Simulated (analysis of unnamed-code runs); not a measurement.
# Polaron hop: hole on Br in CdBr₂

In CdBr₂ (P6₃mc) one electron was removed, and the hole traps itself on a Br atom with the lattice distorted round it. The picture follows the energy (PBEsol+U, 54 atoms) while all atoms move in a straight line from the structure with the hole on one atom to that with it on another, 3.4 Å away, keeping the lowest state found at each point.

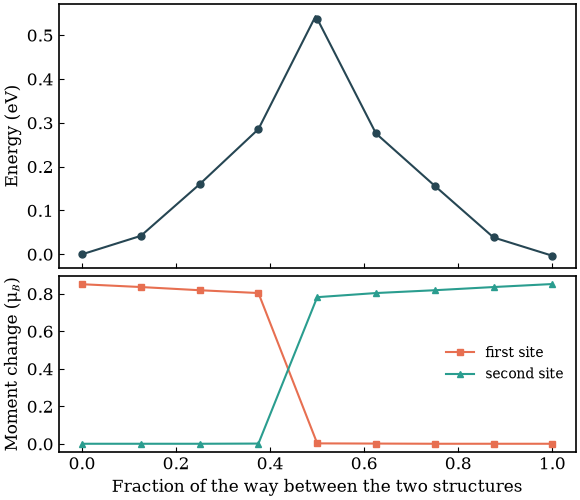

The energy rises to about 0.54 eV, where the state with the hole on the first atom crosses that with it on the second, 0.50 of the way along, and both ends are alike. At the start the hole sits on the first Br atom, whose moment differs from that in the host by 0.85 μB; at the end it sits on the second. The straight line between the structures isn't the lowest path, and only a few of its points were run, so this is a rough figure for the barrier. Both the trapping and the barrier depend on the U that was chosen. A hole shared by two neighbouring anions wasn't compared. The host's structure is taken as given; whether CdBr₂ has it at room conditions isn't tested.

Unless a measurement is named, the values are calculated.

Measured cost of this study's runs, whether or not they are used above (CdBr2, 54 atoms, k-mesh 1×1×1, cutoff 420 eV), all on 8 threads of Arm Neoverse V2, shared host:

| run | level | charge | runs | wall time |
| --- | --- | --- | --- | --- |
| relaxation of atoms | PBEsol+U | 0 | 1 | 28 s |
| relaxation of atoms | PBEsol+U, spin-polarised | +1 | 2 | 3.4 to 3.5 min each |
| SCF, from a saved state | PBEsol+U, spin-polarised | +1 | 10 | 51 s to 5.1 min each |
| SCF | PBEsol+U, spin-polarised | +1 | 1 | 2.3 min |

Each time is that of one step. Some steps read the files of earlier runs, which need not all be listed here.
